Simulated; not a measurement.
**CH4BClO: a reaction path by the nudged elastic band**

What path joins these two structures, and how high does it climb? Both ends were relaxed at PBE0-D4 in triple zeta. A second band with other settings follows.

The runs use an electronic-structure code, Gaussian basis; PBE0-D4/def2-SVP.

16 further runs of the same task are left out: 16 set aside as unsound or not needed.

### 1 The system as given

The first end: 8 atoms, charge 0, spin multiplicity 1.

Atoms are counted from 1 here; the program's logs count them from 0.

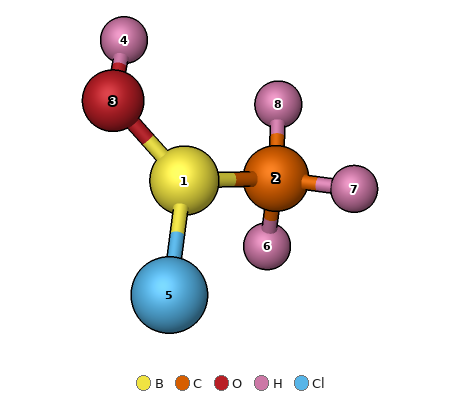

The starting geometry (boron yellow, carbon orange, oxygen red, hydrogen pink, chlorine blue); atoms are numbered from 1 in the order of the file.

Coordinates:

```xyz
8
CH4BClO
B    -0.46583   -0.15963   -0.51582
C     0.41715    0.54711    0.56383
O    -0.43006   -1.47615   -0.81028
H     0.20850   -1.95878   -0.27904
Cl   -1.62128    0.79632   -1.45631
H    -0.21757    1.04089    1.30519
H     1.01344    1.33950    0.10236
H     1.09555   -0.12926    1.09007
```

The second end:

```csv
atom,x (Å),y (Å),z (Å)
B1,-1.37059,-0.71643,-1.58273
C2,0.85195,0.33937,0.95688
O3,-1.00046,-1.85843,-1.49125
H4,0.71370,-0.66800,0.56471
Cl5,-1.89577,0.87368,-1.71858
H6,-0.08462,0.70092,1.38183
H7,1.17014,1.00617,0.15527
H8,1.61554,0.32272,1.73386
```

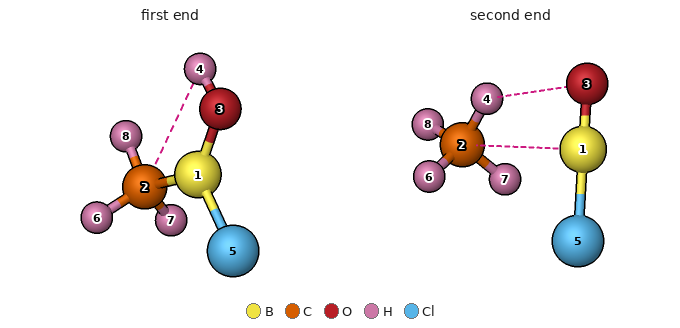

The two ends; dashed lines mark the contacts followed along the path.

### 2 The band at PBE0-D4/def2-SVP

Input file neb/in.yaml:

```yaml
crystal:
  periodic: [false, false, false]
  atoms:
    - {symbol: B, position_ang: [-0.465833, -0.159633, -0.515820]}
    - {symbol: C, position_ang: [0.417148, 0.547111, 0.563826]}
    - {symbol: O, position_ang: [-0.430060, -1.476148, -0.810280]}
    - {symbol: H, position_ang: [0.208497, -1.958780, -0.279041]}
    - {symbol: Cl, position_ang: [-1.621281, 0.796320, -1.456309]}
    - {symbol: H, position_ang: [-0.217569, 1.040894, 1.305189]}
    - {symbol: H, position_ang: [1.013443, 1.339495, 0.102365]}
    - {symbol: H, position_ang: [1.095554, -0.129259, 1.090072]}
basis:
  gaussian: {orbitals: def2-SVP}
hamiltonian: {xc: pbe0, dispersion: d4}
neb:
  images: 5
  climbing: true
  max_iterations: 40
  initial_path: idpp
  final_atoms:
    - {symbol: B, position_ang: [-1.370591, -0.716427, -1.582731]}
    - {symbol: C, position_ang: [0.851950, 0.339366, 0.956879]}
    - {symbol: O, position_ang: [-1.000457, -1.858426, -1.491247]}
    - {symbol: H, position_ang: [0.713703, -0.668004, 0.564713]}
    - {symbol: Cl, position_ang: [-1.895768, 0.873678, -1.718578]}
    - {symbol: H, position_ang: [-0.084616, 0.700919, 1.381832]}
    - {symbol: H, position_ang: [1.170142, 1.006172, 0.155267]}
    - {symbol: H, position_ang: [1.615537, 0.322722, 1.733864]}
```

The run is started by

```console
> dft run in.yaml --threads 2 --pin off --events-out ev --progress --plain --max-ram 4352MiB
```

Output, cut to the lines that bear on the results:

```text
Functional definition: PBE0
  name "PBE0"
  cite "Adamo & Barone, J. Chem. Phys. 110, 6158 (1999) doi:10.1063/1.478522"
  cite "Perdew, Burke & Ernzerhof, Phys. Rev. Lett. 77, 3865 (1996) doi:10.1103/PhysRevLett.77.3865"
  parent pbe
[...]
859 factors; integrals over basis functions are off by at most 3.1e-4 eV
[...]
mean field -16335.91073748 eV, -600.3336467246 hartree, gradient 2.6e-5 eV, S^2 0.000000; 0 other end points of the search recorded, 0 dependent functions left out
[...]
reference -16335.91075920 eV, -600.3336475225 hartree; 20, 20 occupied and 60, 60 virtual orbitals, 859 factors
[... from here to the last solve, the lines of the solves are left out (141 solves) ...]
WARN: NEB end point (image 0): max|allowed force component| = 2.023e-1 eV/Å (the criterion of neb.relax_end_points is 1.000e-2). That is over neb.f_tol: it is no minimum, so the barrier can be far off. Relax it first
WARN: NEB end point (image 6): max|allowed force component| = 2.218e-1 eV/Å (the criterion of neb.relax_end_points is 1.000e-2). That is over neb.f_tol: it is no minimum, so the barrier can be far off. Relax it first
NEB iter   1: max|band force component| = 4.277e0 eV/Å  barrier→ = 5.6918 eV  barrier← = 4.6362 eV  Δτ_max = 0.2000 Å  (185 SCF iters)
[...]
NEB iter   5: max|band force component| = 2.964e0 eV/Å  barrier→ = 3.1216 eV  barrier← = 2.0660 eV  Δτ_max = 0.1057 Å  (151 SCF iters)
[...]
NEB iter   9: max|band force component| = 2.318e0 eV/Å  barrier→ = 2.4141 eV  barrier← = 1.3585 eV  Δτ_max = 0.0272 Å  (149 SCF iters)
[...]
NEB iter  13: max|band force component| = 4.116e-1 eV/Å  barrier→ = 2.7064 eV  barrier← = 1.6509 eV  CI = image 2  Δτ_max = 0.0580 Å  (145 SCF iters)
[...]
NEB iter  17: max|band force component| = 5.076e-1 eV/Å  barrier→ = 2.7157 eV  barrier← = 1.6602 eV  CI = image 2  Δτ_max = 0.0205 Å  (147 SCF iters)
NEB iter  18: max|band force component| = 1.735e-1 eV/Å  barrier→ = 2.7156 eV  barrier← = 1.6601 eV  CI = image 2  Δτ_max = 0.0189 Å  (121 SCF iters)
[...]
NEB iter  19: max|band force component| = 4.612e-2 eV/Å  barrier→ = 2.7156 eV  barrier← = 1.6601 eV  CI = image 2  Δτ_max = 0.0000 Å  (1132 SCF iters)
Total energy: -16333.30820471 eV, -600.2380054091 hartree
Atom 0 at    -0.669162    -0.240017    -0.743226 Å, force     0.002445     0.007060    -0.010643 eV/Å
Atom 1 at     0.498641     0.230976     0.567907 Å, force    -0.002877     0.000808     0.001845 eV/Å
Atom 2 at    -0.608508    -1.484779    -0.994715 Å, force    -0.000312    -0.004492     0.006806 eV/Å
Atom 3 at     0.232220    -0.915061     0.010213 Å, force     0.001323    -0.000944    -0.003504 eV/Å
Atom 4 at    -1.567671     1.162364    -1.313009 Å, force    -0.000574    -0.000764     0.003285 eV/Å
Atom 5 at    -0.186004     0.674253     1.300944 Å, force     0.000998     0.000183     0.001392 eV/Å
Atom 6 at     1.096196     0.987579     0.045291 Å, force    -0.000860    -0.000819    -0.000559 eV/Å
Atom 7 at     1.204187    -0.415315     1.126597 Å, force    -0.000143    -0.001031     0.001379 eV/Å
Dipole moment:     0.464029     0.344142     0.561587 e Å
```

Wall time 1.7 min (2 threads of Intel Xeon 6975P-C, shared host).

The last band:

```csv
image,path (Å),energy (kcal/mol),C2–H4 (Å),B1–C2 (Å),O3–H4 (Å)
0,0.00,0.0,2.65,1.56,0.96
1,0.68,15.4,1.94,1.60,0.99
2,1.35,62.6,1.30,1.82,1.43
3,1.88,43.6,1.12,2.28,1.83
4,2.41,28.9,1.10,2.79,2.14
5,2.94,24.7,1.10,3.20,2.52
6,3.48,24.3,1.09,3.54,2.93
```

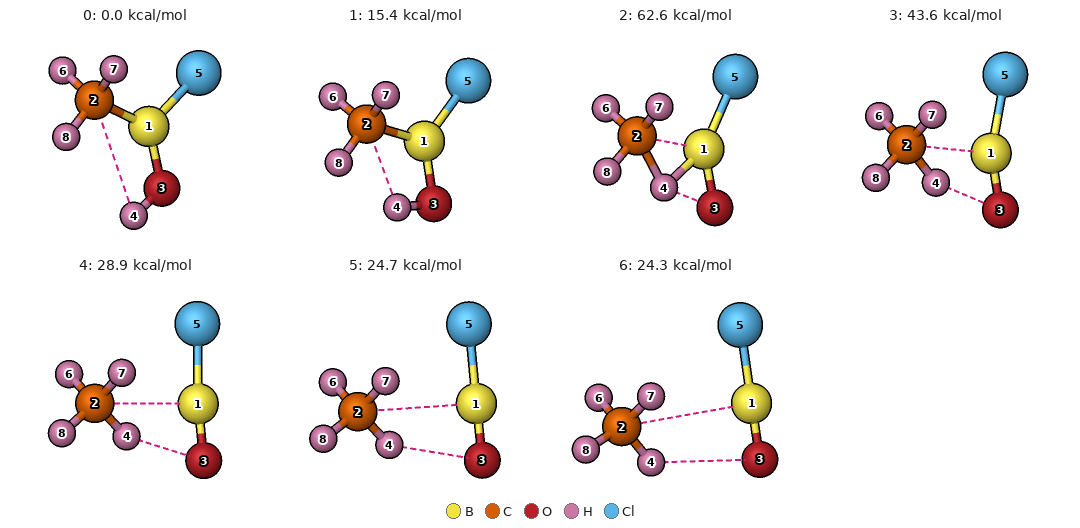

The images of the last band.

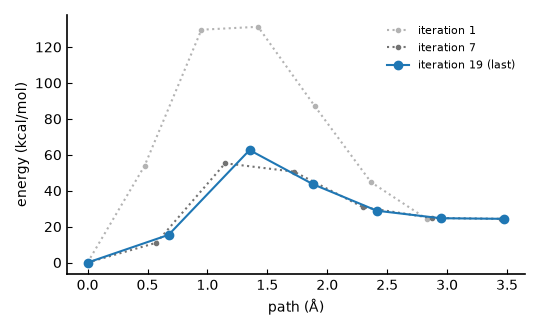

Energy along the path.

The highest image, 2:

```
B    -0.6692   -0.2400   -0.7432
C     0.4986    0.2310    0.5679
O    -0.6085   -1.4848   -0.9947
H     0.2322   -0.9151    0.0102
Cl   -1.5677    1.1624   -1.3130
H    -0.1860    0.6743    1.3009
H     1.0962    0.9876    0.0453
H     1.2042   -0.4153    1.1266
```

### 3 The band at wB97X-V/def2-SVP, other settings

Changes to neb/in.yaml since step 2:

```diff
@@ -13,8 +13,9 @@
   gaussian: {orbitals: def2-SVP}
-hamiltonian: {xc: pbe0, dispersion: d4}
+hamiltonian: {xc: {name: wB97X-V}}
 neb:
   images: 5
-  climbing: true
+  climbing: false
   max_iterations: 40
   initial_path: idpp
+  spring: 1.0
   final_atoms:
```

The run is started by

```console
> dft run in.yaml --threads 2 --pin off --events-out ev --progress --plain --max-ram 4352MiB
```

Output, cut to the lines that bear on the results:

```text
Functional definition: wB97X-V
  name "wB97X-V"
  cite "Mardirossian & Head-Gordon, Phys. Chem. Chem. Phys. 16, 9904 (2014) doi:10.1039/C3CP54374A"
  cite "Becke, J. Chem. Phys. 107, 8554 (1997) doi:10.1063/1.475007"
  cite "Vydrov & Van Voorhis, J. Chem. Phys. 133, 244103 (2010) doi:10.1063/1.3521275"
[...]
      + integral(e_c_pw_opposite_spin*poly(b97_u_opposite, cos0, cos1)) + vv10(b, c)
859 factors; integrals over basis functions are off by at most 3.1e-4 eV
257 factors; integrals over basis functions are off by at most 5.2e-7 eV
[...]
mean field -16341.46683625 eV, -600.5378295880 hartree, gradient 4.4e-5 eV, S^2 0.000000; 0 other end points of the search recorded, 0 dependent functions left out
[...]
reference -16341.46683489 eV, -600.5378295382 hartree; 20, 20 occupied and 60, 60 virtual orbitals, 859 factors
[... from here to the last solve, the lines of the solves are left out (77 solves) ...]
[...]
WARN: NEB end point (image 0): max|allowed force component| = 2.332e-1 eV/Å (the criterion of neb.relax_end_points is 1.000e-2). That is over neb.f_tol: it is no minimum, so the barrier can be far off. Relax it first
WARN: NEB end point (image 6): max|allowed force component| = 3.848e-1 eV/Å (the criterion of neb.relax_end_points is 1.000e-2). That is over neb.f_tol: it is no minimum, so the barrier can be far off. Relax it first
[...]
NEB iter  10: max|band force component| = 1.139e-1 eV/Å  barrier→ = 2.5121 eV  barrier← = 1.5046 eV  Δτ_max = 0.0067 Å  (157 SCF iters)
[...]
NEB iter  11: max|band force component| = 3.645e-2 eV/Å  barrier→ = 2.5115 eV  barrier← = 1.5040 eV  Δτ_max = 0.0000 Å  (666 SCF iters)
Total energy: -16338.95528590 eV, -600.4455318151 hartree
Atom 0 at    -0.660719    -0.183950    -0.723292 Å, force     1.029012     0.928733     1.296772 eV/Å
Atom 1 at     0.496465     0.245946     0.568511 Å, force    -0.558448     0.430315    -0.467503 eV/Å
Atom 2 at    -0.570926    -1.469087    -0.951786 Å, force     0.852235     0.470791     0.985101 eV/Å
Atom 3 at     0.165340    -1.090467    -0.103957 Å, force    -0.631252    -2.217017    -1.199854 eV/Å
Atom 4 at    -1.582617     1.177197    -1.320517 Å, force    -0.217434    -0.108869    -0.254544 eV/Å
Atom 5 at    -0.175557     0.692512     1.310099 Å, force     0.055895     0.359500     0.171304 eV/Å
Atom 6 at     1.104310     1.004618     0.062505 Å, force     0.076284     0.363731     0.146770 eV/Å
Atom 7 at     1.223602    -0.376768     1.158438 Å, force    -0.606291    -0.227185    -0.678046 eV/Å
Dipole moment:     0.324683     0.176927     0.375547 e Å
```

It took 2.5 min on 2 threads of Intel Xeon 6975P-C, shared host.

The last band:

```csv
image,path (Å),energy (kcal/mol),C2–H4 (Å),B1–C2 (Å),O3–H4 (Å)
0,0.00,0.0,2.65,1.56,0.96
1,0.56,11.3,2.06,1.60,0.97
2,1.13,57.9,1.53,1.79,1.19
3,1.69,51.2,1.16,2.15,1.72
4,2.26,29.7,1.10,2.71,2.07
5,2.83,23.6,1.10,3.16,2.49
6,3.39,23.2,1.09,3.54,2.93
```

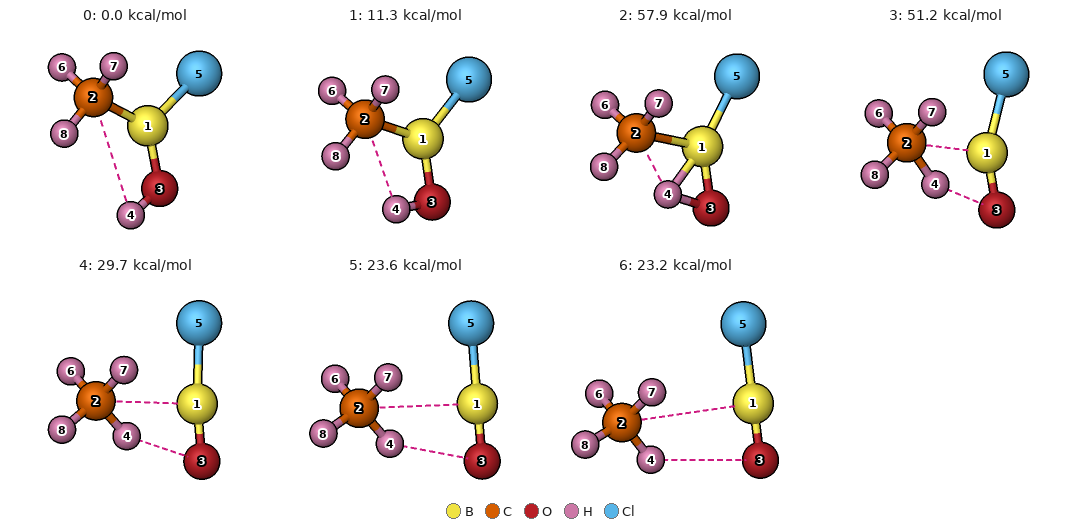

The images of the last band.

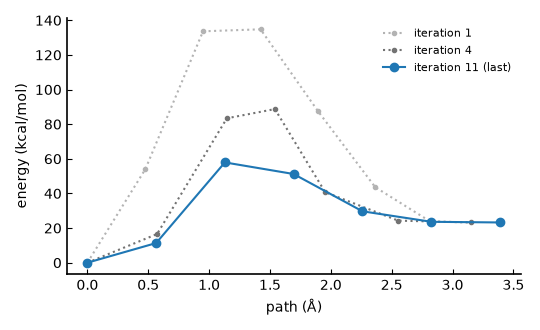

Energy along the path.

The highest image, 2:

```
B    -0.66072   -0.18395   -0.72329
C     0.49646    0.24595    0.56851
O    -0.57093   -1.46909   -0.95179
H     0.16534   -1.09047   -0.10396
Cl   -1.58262    1.17720   -1.32052
H    -0.17556    0.69251    1.31010
H     1.10431    1.00462    0.06251
H     1.22360   -0.37677    1.15844
```

### 4 Results

| quantity | value |
| --- | --- |
| PBE0-D4/def2-SVP, 19 iterations | highest 62.6 kcal/mol (image 2), last end +24.3 kcal/mol |
| wB97X-V/def2-SVP, 11 iterations | highest 57.9 kcal/mol (image 2), last end +23.2 kcal/mol |
| from earlier runs: barrier over the separately found saddle, CCSD(T)/def2-TZVPP | 66.2 kcal/mol |

**Reading.** The highest image lies 62.6 kcal/mol above the first end, and it climbed, so it estimates the saddle. The ends are not quite minima at this level (largest force component 0.22 eV/Å), so the heights are unreliable: relaxing the first end would lower it and raise the barrier above it. The highest image is 3.6 kcal/mol below the CCSD(T) barrier in triple zeta, which comes from separate runs on the saddle. The second band's highest image lies at 57.9 kcal/mol; the levels differ, and it didn't climb, so it lies under its saddle.
